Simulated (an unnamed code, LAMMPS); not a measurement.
**Relaxing amorphous 96SiO2-4P2O5 (mol %) (88 atoms)**

Aim: bring amorphous 96SiO2-4P2O5 (mol %) (88 atoms) to a nearby minimum of the energy and see what moves.

Program: the unnamed code. Level of theory: Kohn-Sham DFT, PBE, PAW (set soft_2), plane waves. Results are calculated unless marked as measured.

## (1) Starting point

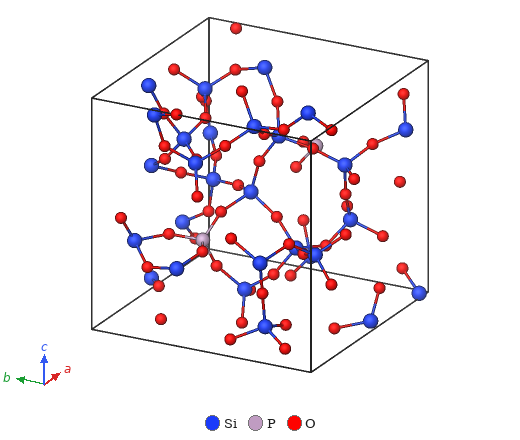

The cell as given, from a free direction (silicon blue, phosphorus pink, oxygen red). Bonds to atoms that aren't drawn are left out. Some periodic images of atoms are drawn too.

The cell holds 88 atoms: 27 Si, 2 P and 59 O. Its edges and angles: a = 10.977 Å, b = 10.977 Å, c = 10.977 Å, α = 90.0°, β = 90.0°, γ = 90.0°. 88 atoms (27 Si, 2 P, 59 O) placed at random at 2.21 g/cm³, melted at 5000 K for 10 ps at fixed volume with the Morse and Coulomb pair potential with partial charges (Pedone, Malavasi, Menziani, Cormack and Segre, J. Phys. Chem. B 110, 11780 (2006)). Quenched from 5000 K to 300 K at 50 K/ps and fixed volume, held 5 ps, then minimised at fixed cell.

What the set-up can't give: The quench rate of 50 K/ps is orders of magnitude faster than experiment, which tends to freeze in extra defects. The starting topology of bonds comes from the classical model. Only the Γ point is sampled in the main run, in a cell whose shortest periodic width is 11 Å.

## (2) Making the structure

A classical potential makes the cell.

This step: classical MD, Morse and Coulomb pair potential with partial charges (Pedone, Malavasi, Menziani, Cormack and Segre, J. Phys. Chem. B 110, 11780 (2006)) (LAMMPS 22 Jul 2025 - Update 4).

Input file in.lmp:

```
# melt-quench of Si27P2O59
units metal
atom_style charge
boundary p p p
region box block 0 10.9769 0 10.9769 0 10.9769
create_box 3 box
mass 1 28.0850   # Si
mass 2 30.9738   # P
mass 3 15.9990   # O
create_atoms 1 random 27 38122 NULL overlap 1.5 maxtry 2000
create_atoms 2 random 2 38129 NULL overlap 1.5 maxtry 2000
create_atoms 3 random 59 38136 NULL overlap 1.5 maxtry 2000
pair_style hybrid/overlay pedone 5.5 coul/long 8.0
pair_coeff * * coul/long
pair_coeff 1 3 pedone 0.340554 2.006700 2.100000 1   # Si-O
pair_coeff 2 3 pedone 0.831326 2.585833 1.800790 1   # P-O
pair_coeff 3 3 pedone 0.042395 1.379316 3.618701 22   # O-O
set type 1 charge 2.4
set type 2 charge 3
set type 3 charge -1.2
kspace_style pppm 1.0e-4
neigh_modify delay 0 every 1 check yes
thermo_style custom step time temp pe press density
thermo_modify norm yes
timestep 0.002
thermo 100
min_style cg
minimize 1e-4 1e-4 200 2000
reset_timestep 0
velocity all create 5000 38123 mom yes dist gaussian
fix lim all nve/limit 0.05
fix lan all langevin 5000 5000 0.2 38124 zero yes
thermo 500
run 1000 post no
# [... 10 lines left out ...]
thermo 1250
fix md all nvt temp 300 300 0.2
run 2500 post no
unfix md
thermo 100
min_style cg
minimize 0 1e-3 2000 20000
write_dump all custom glass.dump id type xs ys zs modify sort id
```

Run with:

```bash
$ lmp -in in.lmp -log none -nocite
```

Numbers of over 12 decimals in the logs are rounded to 6 here.

Output:

```text
LAMMPS (22 Jul 2025 - Update 4)
Created orthogonal box = (0 0 0) to (10.9769 10.9769 10.9769)
Created 27 atoms
Created 2 atoms
Created 59 atoms
PPPM initialization ...
  G vector (1/distance) = 0.38159874
  grid = 12 12 12
  estimated relative force accuracy = 6.7499373e-05
   Step          Time           Temp          PotEng         Press         Density
         0   0              0             -1.8958159      429084.97      2.2148979
        86   0.172          0             -17.889892     -35359.411      2.2148979
Minimization stats:
  Stopping criterion = energy tolerance
  Energy initial, next-to-last, final =
      -1.8958158538973  -17.8887811304407  -17.8898918012339
  Force two-norm initial, final = 320.57871 2.7742157
  Iterations, force evaluations = 86 116
   Step          Time           Temp          PotEng         Press         Density
         0   0              5000          -17.889892      10048.745      2.2148979
       500   1              1933.5042     -17.75873      -19197.146      2.2148979
      1000   2              2064.6067     -17.760445     -9012.7769      2.2148979
   Step          Time           Temp          PotEng         Press         Density
[... 2 lines left out ...]
      2499   4.998          5501.1396     -17.160785      41298.172      2.2148979
      3332   6.664          5855.6189     -17.255089      30600.175      2.2148979
      4165   8.33           4376.1512     -17.124956     -8636.8294      2.2148979
      4998   9.996          5145.4963     -17.223824      2523.4771      2.2148979
      5831   11.662         4532.9103     -17.185451      6017.7898      2.2148979
[... 1 line left out ...]
   Step          Time           Temp          PotEng         Press         Density
[... 12 lines left out ...]
   Step          Time           Temp          PotEng         Press         Density
[... 2 lines left out ...]
     55000   110            294.61748     -18.107002     -14994.983      2.2148979
     55500   111            294.65163     -18.106647     -19488.912      2.2148979
   Step          Time           Temp          PotEng         Press         Density
     55500   111            294.65163     -18.106647     -19488.912      2.2148979
     55523   111.046        294.65163     -18.142918     -18457.113      2.2148979
Minimization stats:
  Stopping criterion = linesearch alpha is zero
  Energy initial, next-to-last, final =
     -18.1066472913103  -18.1429175599493  -18.1429175599493
  Force two-norm initial, final = 12.715971 0.29309169
  Iterations, force evaluations = 23 82
```

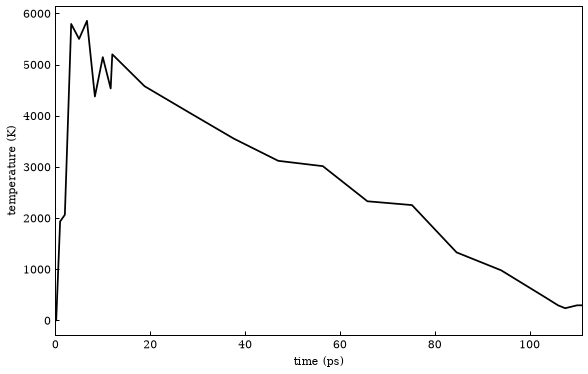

Temperature against time.

## (3) Single point at the start

The forces at the start show how far the geometry lies from a minimum of this functional.

Input file input.yaml:

```yaml
crystal:
  lattice:
    - [10.9769, 0.0, 0.0]
    - [0.0, 10.9769, 0.0]
    - [0.0, 0.0, 10.9769]
  atoms:
    - { symbol: Si, position: [0.28491, 0.8925, 0.97486] }
    - { symbol: Si, position: [0.02754, 0.24706, 0.4164] }
    - { symbol: Si, position: [0.06826, 0.24533, 0.12851] }
    - { symbol: Si, position: [0.2965, 0.1716, 0.98608] }
    - { symbol: Si, position: [0.57569, 0.45352, 0.73695] }
    - { symbol: Si, position: [0.29591, 0.13904, 0.37905] }
    - { symbol: Si, position: [0.9318, 0.00484, 0.01705] }
    - { symbol: Si, position: [0.83568, 0.01484, 0.75545] }
    - { symbol: Si, position: [0.56076, 0.57382, 0.47852] }
    - { symbol: Si, position: [0.16882, 0.61736, 0.73101] }
    - { symbol: Si, position: [0.72733, 0.97456, 0.21552] }
    - { symbol: Si, position: [0.48124, 0.98472, 0.54377] }
    - { symbol: Si, position: [0.95187, 0.51067, 0.07523] }
    - { symbol: Si, position: [0.96201, 0.97355, 0.51884] }
    - { symbol: Si, position: [0.05041, 0.63966, 0.31174] }
    - { symbol: Si, position: [0.06458, 0.74835, 0.95135] }
    - { symbol: Si, position: [0.69154, 0.5808, 0.9695] }
    - { symbol: Si, position: [0.50454, 0.33792, 0.29912] }
    - { symbol: Si, position: [0.70926, 0.82483, 0.43452] }
    - { symbol: Si, position: [0.43938, 0.53715, 0.10657] }
    - { symbol: Si, position: [0.39272, 0.78872, 0.72503] }
    - { symbol: Si, position: [0.64471, 0.1902, 0.63682] }
    - { symbol: Si, position: [0.16736, 0.89363, 0.34538] }
    - { symbol: Si, position: [0.64607, 0.82849, 0.84722] }
    - { symbol: Si, position: [0.74097, 0.216, 0.36234] }
    - { symbol: Si, position: [0.51145, 0.0014, 0.04383] }
    - { symbol: Si, position: [0.31787, 0.42869, 0.87276] }
    - { symbol: P, position: [0.98269, 0.50377, 0.54373] }
    - { symbol: P, position: [0.3286, 0.66938, 0.33341] }
    - { symbol: O, position: [0.56439, 0.53748, 0.61667] }
    - { symbol: O, position: [0.82671, 0.96992, 0.11129] }
    - { symbol: O, position: [0.33444, 0.85072, 0.84484] }
    - { symbol: O, position: [0.02828, 0.37912, 0.49792] }
    - { symbol: O, position: [0.43659, 0.12663, 0.01497] }
    - { symbol: O, position: [0.20851, 0.50282, 0.81304] }
    - { symbol: O, position: [0.53457, 0.08899, 0.63339] }
    - { symbol: O, position: [0.20378, 0.60405, 0.33918] }
    - { symbol: O, position: [0.7068, 0.72275, 0.92839] }
    - { symbol: O, position: [0.42371, 0.63681, 0.42886] }
    - { symbol: O, position: [0.38304, 0.63523, 0.20946] }
    - { symbol: O, position: [0.39196, 0.2447, 0.33034] }
    - { symbol: O, position: [0.944, 0.98458, 0.66233] }
    - { symbol: O, position: [0.8791, 0.04782, 0.88891] }
    - { symbol: O, position: [0.21668, 0.02289, 0.29972] }
    - { symbol: O, position: [0.67977, 0.20586, 0.49574] }
    - { symbol: O, position: [0.29907, 0.28408, 0.89243] }
    - { symbol: O, position: [0.60916, 0.31637, 0.69678] }
    - { symbol: O, position: [0.19407, 0.78795, 0.01601] }
    - { symbol: O, position: [0.2974, 0.68136, 0.69042] }
    - { symbol: O, position: [0.09818, 0.71982, 0.80997] }
    - { symbol: O, position: [0.96968, 0.11311, 0.46561] }
    - { symbol: O, position: [0.23889, 0.03398, 0.95775] }
    - { symbol: O, position: [0.58533, 0.93726, 0.93182] }
    - { symbol: O, position: [0.28854, 0.80193, 0.3495] }
    - { symbol: O, position: [0.59923, 0.91331, 0.48577] }
    - { symbol: O, position: [0.06267, 0.25525, 0.27198] }
    - { symbol: O, position: [0.756, 0.12299, 0.70131] }
    - { symbol: O, position: [0.86271, 0.49613, 0.60521] }
    - { symbol: O, position: [0.0815, 0.56191, 0.62689] }
    - { symbol: O, position: [0.0137, 0.62046, 0.99506] }
    - { symbol: O, position: [0.76268, 0.08043, 0.3085] }
    - { symbol: O, position: [0.99081, 0.56437, 0.20815] }
    - { symbol: O, position: [0.08811, 0.91372, 0.4672] }
    - { symbol: O, position: [0.99297, 0.87269, 0.97988] }
    - { symbol: O, position: [0.6584, 0.68429, 0.45291] }
    - { symbol: O, position: [0.8423, 0.88296, 0.48027] }
    - { symbol: O, position: [0.65769, 0.50529, 0.84762] }
    - { symbol: O, position: [0.39052, 0.05044, 0.45108] }
    - { symbol: O, position: [0.62916, 0.26863, 0.27938] }
    - { symbol: O, position: [0.40682, 0.88337, 0.61744] }
    - { symbol: O, position: [0.46224, 0.41758, 0.18574] }
    - { symbol: O, position: [0.85807, 0.29373, 0.36595] }
    - { symbol: O, position: [0.00333, 0.11961, 0.07886] }
    - { symbol: O, position: [0.21056, 0.22756, 0.09019] }
    - { symbol: O, position: [0.9852, 0.59508, 0.4351] }
    - { symbol: O, position: [0.59885, 0.00767, 0.15485] }
    - { symbol: O, position: [0.3471, 0.50055, 0.00122] }
    - { symbol: O, position: [0.00892, 0.3728, 0.07022] }
    - { symbol: O, position: [0.07301, 0.78476, 0.2837] }
    - { symbol: O, position: [0.53337, 0.76664, 0.77174] }
    - { symbol: O, position: [0.43854, 0.44769, 0.79415] }
    - { symbol: O, position: [0.54489, 0.44757, 0.39985] }
    - { symbol: O, position: [0.7153, 0.84961, 0.28968] }
    - { symbol: O, position: [0.18852, 0.20061, 0.45157] }
    - { symbol: O, position: [0.56682, 0.58054, 0.05197] }
    - { symbol: O, position: [0.74543, 0.89595, 0.76608] }
    - { symbol: O, position: [0.39816, 0.90704, 0.06559] }
    - { symbol: O, position: [0.80836, 0.52493, 0.03992] }
kpoints:
  mp_grid: { grid: [1, 1, 1] }
hamiltonian:
  xc: pbe
scf:
  occupations: { method: fermi_dirac, width: 0.025 }
output:
  forces: true
```

Run with:

```bash
$ dft run input.yaml --threads 4 --pin off --max-ram 8192MiB --backend cpu --events-out ev --progress --plain --runs-dir out
```

Output:

```text
Engine: dft, x86_64-unknown-linux-gnu
Pseudopotentials: kind: paw
Pseudopotential: Si, paw, valence charge 4, recommended cutoff 420 eV (normal), Si.paw
Pseudopotential: P, paw, valence charge 5, recommended cutoff 420 eV (normal), P.paw
Pseudopotential: O, paw, valence charge 6, recommended cutoff 420 eV (normal), O.paw
[... 5 lines on functional and potentials left out ...]
Crystal: 88 atoms, lattice volume = 1322.632 Å³
Basis set: ecut = 420 eV, 25725 PW (Γ), exchange–correlation on 150×150×150 points (8 copies of the dense FFT grid, shifted against one another)
Bands: 324, of which v1, the nominal top of the filled ones, is band 236 counted from 1 (235 counted from 0)
Symmetry: 1 space group operations
Space group: P1 (ITA 1), of the structure as read, at distance tolerance 1.1e-4 Å
k-points: 1
[... 7 lines on functional and potentials left out ...]
Initial density: superposition of atomic densities (neutral atoms: chi_scale 0, normalization atom), corrected by the library's trained network
Initial wavefunctions: pseudopotential atomic-orbital guess
Functional: x = pbe(κ = 0.804, μ = 0.219515), c = pbe(β = 0.066725)
SCF iter   1: F=—  HF=-52238.681966 eV  |F-HF|=—  |Δ(HF+E_count)|=         —  Δρ=2.37e-3  dr2=8.87e-2  ethr=1.77e-3  ⟨swp⟩=7.0  Hψ=1705  notcnv=0  defer=56
preconditioner: auto → Resta (q_TF=auto, 2.298 Å⁻¹)  ε∞=2.9  [insulator: Δε(μ)=3.685 eV  Ē_g=16.275 eV  σ=0.025 eV  W_gap=1.00  n_scr=256 (ndim 8)  ℏωp=22.2 eV  f_vac=0.245  D(μ)=0.00/eV (n_scr^D=0)  ε∞_Penn≈2.9  vacuum switching on, ρ_ref=1.9e-2 e/Å³]
SCF iter   2: F=—  HF=-52238.678397 eV  |F-HF|=—  |Δ(HF+E_count)|=   3.57e-3  Δρ=1.20e-3  dr2=1.53e-2  ethr=1.88e-5  ⟨swp⟩=3.0  Hψ=569  notcnv=0  defer=82
SCF iter   3: F=—  HF=-52238.679938 eV  |F-HF|=—  |Δ(HF+E_count)|=   1.54e-3  Δρ=5.23e-4  dr2=3.59e-3  ethr=3.24e-6  ⟨swp⟩=3.0  Hψ=660  notcnv=0  defer=31
automatic band count: iteration 3 solves 273 bands in place of 324: the levels show a gap, and the empty bands left out lie too high to hold charge; the band table lists the bands solved (type scf.n_extra_bands for more)
SCF iter   4: F=—  HF=-52238.680435 eV  |F-HF|=—  |Δ(HF+E_count)|=   4.97e-4  Δρ=1.69e-4  dr2=2.92e-4  ethr=7.61e-7  ⟨swp⟩=3.0  Hψ=474  notcnv=0  defer=31
SCF iter   5: F=—  HF=-52238.680486 eV  |F-HF|=—  |Δ(HF+E_count)|=   5.13e-5  Δρ=7.41e-5  dr2=4.93e-5  ethr=6.19e-8  ⟨swp⟩=3.0  Hψ=479  notcnv=0  defer=31
SCF iter   6: F=—  HF=-52238.678404 eV  |F-HF|=—  |Δ(HF+E_count)|=   2.08e-3  Δρ=1.60e-5  dr2=2.13e-6  ethr=1.05e-8  ⟨swp⟩=3.0  Hψ=462  notcnv=0  defer=31
SCF iter   7: F=—  HF=-52238.678406 eV  |F-HF|=—  |Δ(HF+E_count)|=   1.72e-6  Δρ=7.67e-6  dr2=5.60e-7  ethr=4.52e-10  ⟨swp⟩=3.0  Hψ=482  notcnv=0  defer=31
SCF iter   8: F=-52238.678406 eV  HF=-52238.678406 eV  |F-HF|=5.77e-9  |Δ(HF+E_count)|=   9.13e-9  Δρ=1.88e-6  dr2=3.32e-8  ethr=2.12e-11  ⟨swp⟩=4.0  Hψ=1177  notcnv=0
SCF 1 converged in 8 iterations: F = -52238.678406 eV  dr2 = 3.32e-8
  greatest PAW one-centre occupation: 0.874 electrons in one spin orbital (limit 2), on the O atom at site 57 (counted from 0), in its partial waves of l = 0
SCF converged after 8 iterations
Free energy (F): -52238.678406 eV
Harris-Foulkes:  -52238.678406 eV  (|F-HF|=5.77e-9)
Internal energy: -52238.678406 eV  (E = F + TS)
E sigma→0 (E₀):  -52238.678406 eV
Fermi energy:    4.149103 eV
--- Per-component energies (eV) ---
  E_band       = -2781.370427
  E_kinetic    = 11901.031965
  E_local      = -37816.241532  (includes V_loc(G=0)·N_el)
  E_nonlocal   = 3538.119217
  E_hartree    = 14423.937191
  E_xc         = -5999.720592
  E_vxc        = -6984.951777  (∫ρ·V_xc dr)
  E_paw        = -24377.049060  (= ΣΔE_a)
  E_vpaw       = -2267.356791  (= ΣTr[D̂ρ^β])
  E_aug_tail   = 0.152372  (compensation charges beyond the density's cutoff)
  E_ewald      = -13908.907968
  E_smearing   = -0.000000  (= −TS)
  E_closure    = 0.000000  (closes the sum)
  Σ components = -52238.678406   (vs F -52238.678406, Δ=0.00e0)
--- Forces (eV/Å), atoms counted from 1 ---
  atom   1  Si     0.96888232     1.39973897    -0.97281041
  atom   2  Si    -1.08709326    -0.95573614    -0.17305523
  atom   3  Si    -0.30945588    -0.48256907    -0.47342629
  atom   4  Si     0.29523401    -2.25270394     0.21003659
  atom   5  Si    -1.05015920    -0.58077165     0.82800877
  atom   6  Si     0.07150255    -0.70992295     0.21690734
  atom   7  Si     0.39835063    -0.27632594     0.24902729
  atom   8  Si    -1.37981417    -0.82784333    -0.34089217
  atom   9  Si    -0.41211943    -0.52048714    -2.28085445
  atom  10  Si     0.54798326     0.52363839     0.69270421
  atom  11  Si     0.01931707     0.99800876     0.66485480
  atom  12  Si     1.54125310     0.28895609     0.11574101
  atom  13  Si     0.63568440     0.47358079    -0.09918906
  atom  14  Si    -1.04740821     0.48632721    -1.68068088
[...]
atom  87  O      0.34686959    -0.94269303     1.55419292
  atom  88  O     -0.03689326    -0.52766062     0.38645930
  max |Σ_I F_I| component: 1.29e-4 eV/Å
```

Run time: 7.9 s. Hardware: 4 threads of AMD EPYC 9R14 (Zen 4), shared host; peak memory 1.5 GiB; 26 s of CPU time.

In the SCF lines HF is the Harris–Foulkes energy and dr2 the Hartree energy of the density residual, in eV; the loop may stop once dr2 is under the threshold and the program's other checks hold. Hψ counts applications of the Hamiltonian.

The run gave:

```
free energy            : -52238.6784 eV
free energy per atom   : -593.6213 eV/atom
SCF cycles             : 8
r.m.s. force component : 0.8385 eV/Å
longest force          : 3.216 eV/Å
Fermi energy           : 4.149 eV
```

The r.m.s. force component of 0.84 eV/Å sets the starting point.

Neighbours are counted within 2.16 Å (O-Si), 1.98 Å (O-P).

Length of the force by element and coordination:

```
element  coordination  atoms  mean length of the force (eV/Å)  spread  least   most
      O           all     59                             1.12   0.527  0.240   3.15
      O             1      1                            0.592       0  0.592  0.592
      O             2     58                             1.13   0.527  0.240   3.15
      P           all      2                             2.17   0.888   1.28   3.06
     Si           all     27                             1.64   0.647  0.545   3.22
     Si             4     26                             1.65   0.658  0.545   3.22
     Si             5      1                             1.46       0   1.46   1.46
```

[end of part 1 of 4]

[Logs are printed without paths, hosts, clocks, repeated set-up lines and the standing remarks that a program may print on its own settings, such as how far it seeks lower states.]

[Hosts, paths, dates, database ids (printed as entryN), source tags and the programs' standing remarks are cut or masked in the printed files.]
